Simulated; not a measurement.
# GaP2H+ (quartet): one geometry, many settings

Aim: run GaP2H+ (quartet) at one geometry under a spread of methods and options, and see what each costs and gives.

Computed with an electronic-structure code, Gaussian basis. Level: the settings change from run to run.

34 further runs of the same task are left out: 5 for a known fault of the program, 19 that didn't finish, 10 set aside as unsound or not needed.

**1. The geometry**

The geometry is a PBE0/def2-TZVP stationary point (not a proven minimum) of the parent state, kept for this charge and spin. No spin-orbit coupling is included. The filled d shell of Ga may be among the frozen orbitals whatever the setting's name suggests; the logs give the count.

4 atoms, charge 1, spin multiplicity 4.

Atoms are counted from 1 here; the program's logs count them from 0.

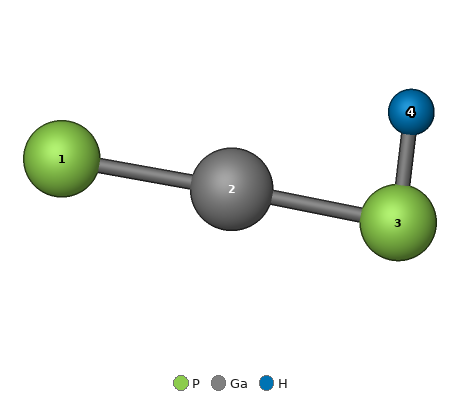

The structure; phosphorus green, gallium grey, hydrogen blue; atoms are numbered from 1 in the order of the file.

**2. HF/cc-pVDZ**

File in.yaml:

```yaml
crystal:
  periodic: [false, false, false]
  atoms:
    - {symbol: P, position_ang: [-0.000018, -0.308452, 2.734017]}
    - {symbol: Ga, position_ang: [0.000037, -0.331123, 0.518198]}
    - {symbol: P, position_ang: [-0.000017, -0.395718, -1.660508]}
    - {symbol: H, position_ang: [-0.000002, 1.035293, -1.591708]}
basis:
  gaussian: {orbitals: cc-pVDZ}
total_charge: 1
magnetization: {spin_polarized: false, initial_magnetization: 3}
hamiltonian: {xc: hf}
scf: {lower_state_search: off}
output: {forces: true, orbitals: {seedname: orbitals}}
```

On the command line:

```sh
dft run in.yaml --threads 1 --pin off --events-out ev --progress --plain --max-ram 2393MiB
```

The log of the run:

```text
Functional definition: HF
  name "HF"
  cite "Fock, Z. Phys. 61, 126 (1930) doi:10.1007/BF01340294"
  parent pbe
  exchange = exact_x
  correlation = 0
these checks for a lower state are left out or cut short: stability, starts, cluster_reference, orbital_swaps, neighbouring_geometries, increment
753 factors; integrals over basis functions are off by at most 1.3e-3 eV
mean field evaluation 1: about -70884.8183 eV, gradient 1.1e1 eV
mean field evaluation 2: about -70884.8418 eV, gradient 1.1e1 eV
mean field evaluation 4: about -70885.5024 eV, gradient 1.4e0 eV
mean field evaluation 8: about -70885.5152 eV, gradient 7.7e-4 eV
mean field -70885.51523722 eV, -2604.9946370400 hartree, gradient 5.0e-6 eV, S^2 3.750000; 0 other end points of the search recorded, 0 dependent functions left out
the calculation of the forces begins
reference -70885.51523722 eV, -2604.9946370400 hartree; 32, 29 occupied and 36, 39 virtual orbitals, 753 factors
Total energy: -70885.51523722 eV, -2604.9946370400 hartree
Atom 0 at    -0.000018    -0.308452     2.734017 Å, force     0.000001     0.027901     1.347909 eV/Å
Atom 1 at     0.000037    -0.331123     0.518198 Å, force     0.000011    -0.113202     0.603159 eV/Å
Atom 2 at    -0.000017    -0.395718    -1.660508 Å, force    -0.000006     0.157970    -1.751482 eV/Å
Atom 3 at    -0.000002     1.035293    -1.591708 Å, force    -0.000006    -0.072670    -0.199586 eV/Å
Dipole moment:     0.000023     0.119305    -0.011041 e Å
Checks for a lower state left out: stability, starts, cluster_reference, orbital_swaps, neighbouring_geometries, increment
```

It took 1.6 s on 1 thread of Arm Neoverse V1, shared host.

**3. HF/cc-pVDZ**

Changes to in.yaml since step 2:

```diff
@@ -12,3 +12,3 @@
 hamiltonian: {xc: hf}
-scf: {lower_state_search: off}
-output: {forces: true, orbitals: {seedname: orbitals}}
+accuracy: high
+output: {orbitals: {seedname: orbitals}}
```

The command is unchanged.

The log of the run:

```text
Functional definition: HF
  name "HF"
  cite "Fock, Z. Phys. 61, 126 (1930) doi:10.1007/BF01340294"
  parent pbe
  exchange = exact_x
  correlation = 0
1399 factors; integrals over basis functions are off by at most 4.6e-9 eV
mean field evaluation 1: about -70884.8088 eV, gradient 1.1e1 eV
mean field evaluation 2: about -70884.8407 eV, gradient 1.1e1 eV
mean field evaluation 4: about -70885.5029 eV, gradient 1.5e0 eV
mean field evaluation 8: about -70885.5154 eV, gradient 1.0e-3 eV
mean field evaluation 16: about -70799.3238 eV, gradient 2.6e2 eV
mean field evaluation 32: about -70883.4576 eV, gradient 7.1e-1 eV
mean field evaluation 64: about -70857.7599 eV, gradient 3.3e1 eV
mean field -70885.51541315 eV, -2604.9946435050 hartree, gradient 6.2e-8 eV, S^2 3.750000; 1 other end points of the search recorded, 0 dependent functions left out
reference -70885.51541315 eV, -2604.9946435050 hartree; 32, 29 occupied and 36, 39 virtual orbitals, 1399 factors
Total energy: -70885.51541315 eV, -2604.9946435050 hartree
```

It took 5.5 s on 1 thread of Arm Neoverse V1, shared host.

**4. CASCI(7,7)/STO-3G**

Changes to in.yaml since step 3:

```diff
@@ -8,7 +8,6 @@
 basis:
-  gaussian: {orbitals: cc-pVDZ}
+  gaussian: {orbitals: STO-3G}
 total_charge: 1
 magnetization: {spin_polarized: false, initial_magnetization: 3}
-hamiltonian: {xc: hf}
-accuracy: high
-output: {orbitals: {seedname: orbitals}}
+correlation: {active_space: {window: {electrons: 7, orbitals: 7}, fixed_orbitals: true, states: [{multiplicity: 4, weights: [1, 1, 1, 1]}]}}
+output: {forces: true}
```

Launched as before.

The log of the run, cut to the lines that bear on the results:

```text
Functional definition: HF
  name "HF"
  cite "Fock, Z. Phys. 61, 126 (1930) doi:10.1007/BF01340294"
  parent pbe
[...]
553 factors; integrals over basis functions are off by at most 4.0e-8 eV
[...]
mean field -70074.31579755 eV, -2575.1836074827 hartree, gradient 9.7e-11 eV, S^2 3.750000; 21 other end points of the search recorded, 0 dependent functions left out
reference -70074.31579755 eV, -2575.1836074827 hartree; 32, 29 occupied and 5, 8 virtual orbitals, 553 factors
state -70075.70960943 eV, -2575.2348291247 hartree
state -70074.77829992 eV, -2575.2006041313 hartree
state -70074.02758544 eV, -2575.1730158832 hartree
state -70073.59743620 eV, -2575.1572081901 hartree
[...]
Total energy: -70074.52823275 eV, -2575.1914143323 hartree
Atom 0 at    -0.000018    -0.308452     2.734017 Å, force     0.000038     0.050705     0.340683 eV/Å
Atom 1 at     0.000037    -0.331123     0.518198 Å, force    -0.000015    -0.431303     2.651857 eV/Å
Atom 2 at    -0.000017    -0.395718    -1.660508 Å, force     0.000006     1.402358    -2.301993 eV/Å
Atom 3 at    -0.000002     1.035293    -1.591708 Å, force    -0.000029    -1.021761    -0.690547 eV/Å
Dipole moment:    -0.000230     0.107848     0.125775 e Å
```

Wall time 10 s (1 thread of Arm Neoverse V1, shared host).

From the report: 441 determinants; active occupations (of the averaged states) 1.75, 1.46, 1.35, 1.03, 0.99, 0.27, 0.15.

**5. CASSCF(9,8)/STO-3G**

Changes to in.yaml since step 4:

```diff
@@ -11,3 +11,2 @@
 magnetization: {spin_polarized: false, initial_magnetization: 3}
-correlation: {active_space: {window: {electrons: 7, orbitals: 7}, fixed_orbitals: true, states: [{multiplicity: 4, weights: [1, 1, 1, 1]}]}}
-output: {forces: true}
+correlation: {active_space: {window: {electrons: 9, orbitals: 8}}}
```

The command is unchanged.

The log of the run, cut to the lines that bear on the results:

```text
Functional definition: HF
  name "HF"
  cite "Fock, Z. Phys. 61, 126 (1930) doi:10.1007/BF01340294"
  parent pbe
[...]
382 factors; integrals over basis functions are off by at most 2.9e-5 eV
[...]
mean field -70074.31568922 eV, -2575.1836035015 hartree, gradient 2.4e-6 eV, S^2 3.750000; 21 other end points of the search recorded, 0 dependent functions left out
reference -70074.31568922 eV, -2575.1836035015 hartree; 32, 29 occupied and 5, 8 virtual orbitals, 382 factors
state -70076.27506705 eV, -2575.2556093087 hartree
Total energy: -70076.27506705 eV, -2575.2556093087 hartree
```

Run time: 28 s. Hardware: 1 thread of Arm Neoverse V1, shared host.

From the report: 1,568 determinants; active occupations 1.99, 1.95, 1.83, 1.00, 1.00, 1.00, 0.18, 0.06.

**6. CCSDT on ROHF/6-31G**

Changes to in.yaml since step 5:

```diff
@@ -8,5 +8,6 @@
 basis:
-  gaussian: {orbitals: STO-3G}
+  gaussian: {orbitals: 6-31G}
 total_charge: 1
 magnetization: {spin_polarized: false, initial_magnetization: 3}
-correlation: {active_space: {window: {electrons: 9, orbitals: 8}}}
+correlation: {method: ccsdt, electrons: outside_noble_gas}
+accuracy: high
```

The command is unchanged.

The log of the run, cut to the lines that bear on the results:

```text
Functional definition: HF
  name "HF"
  cite "Fock, Z. Phys. 61, 126 (1930) doi:10.1007/BF01340294"
  parent pbe
[...]
1039 factors; integrals over basis functions are off by at most 1.6e-8 eV
[...]
mean field -70874.71983623 eV, -2604.5979133711 hartree, gradient 1.4e-8 eV, S^2 3.750000; 6 other end points of the search recorded, 0 dependent functions left out
[...]
determinant -70874.71983623 eV, -2604.5979133711 hartree, with singles and doubles -70878.00924116 eV, -2604.7187967725 hartree
determinant -70873.01494538 eV, -2604.5352597877 hartree, with singles and doubles -70876.94280586 eV, -2604.6796059982 hartree
24 core orbitals not correlated: weight in the atoms' cores, before any rotation towards them, 0.984 or more for the frozen orbitals, at most 0.010 for the correlated occupied ones
reference -70874.71983623 eV, -2604.5979133711 hartree; 8, 5 occupied and 25, 28 virtual orbitals, 1039 factors
second order -2.51599410 eV of doubles, -0.05172565 eV of singles
cycle   1  -3.03592858 eV  change   -4.7e-1 eV  update   8.6e-2
[...]
cycle  35  -3.42691634 eV  change   3.6e-10 eV  update  9.8e-10
Total energy: -70878.14675258 eV, -2604.7238502238 hartree
```

Run time: 55 s. Hardware: 1 thread of Arm Neoverse V1, shared host; peak memory 0.34 GiB.

From the report: correlation -3.4269 eV; T1 0.024; largest double amplitude 0.05.

**7. The runs in one table**

Where basis and cores are those of an earlier UCCSDT(Q)/cc-pVDZ run (-70892.8140 eV), and the state is the same kind, the miss against it is given.

```tsv
level	correlated	functions	energy (eV)	from UCCSDT(Q) (meV)	time
HF/cc-pVDZ		68	-70885.5152	7298.8	1.6 s
HF/cc-pVDZ		68	-70885.5154	7298.6	5.5 s
CASCI(7,7)/STO-3G (mean of several states)		37	-70074.5282		10 s
CASSCF(9,8)/STO-3G		37	-70076.2751		28 s
CCSDT on ROHF/6-31G	outside noble gas	57	-70878.1468		55 s
```

**8. Summary of results**

| quantity | value |
| --- | --- |
| runs | 5 |
| quickest | HF/cc-pVDZ, 1.6 s |
| slowest | CCSDT on ROHF/6-31G, 55 s |

What this shows: Total energies in different bases, with other cores or another treatment of relativity can't be set against each other. CCSDT on ROHF/6-31G took 34 times as long as HF/cc-pVDZ; the jobs differ in more than the method. Hartree-Fock, CASSCF and CASCI lack dynamic correlation by design.
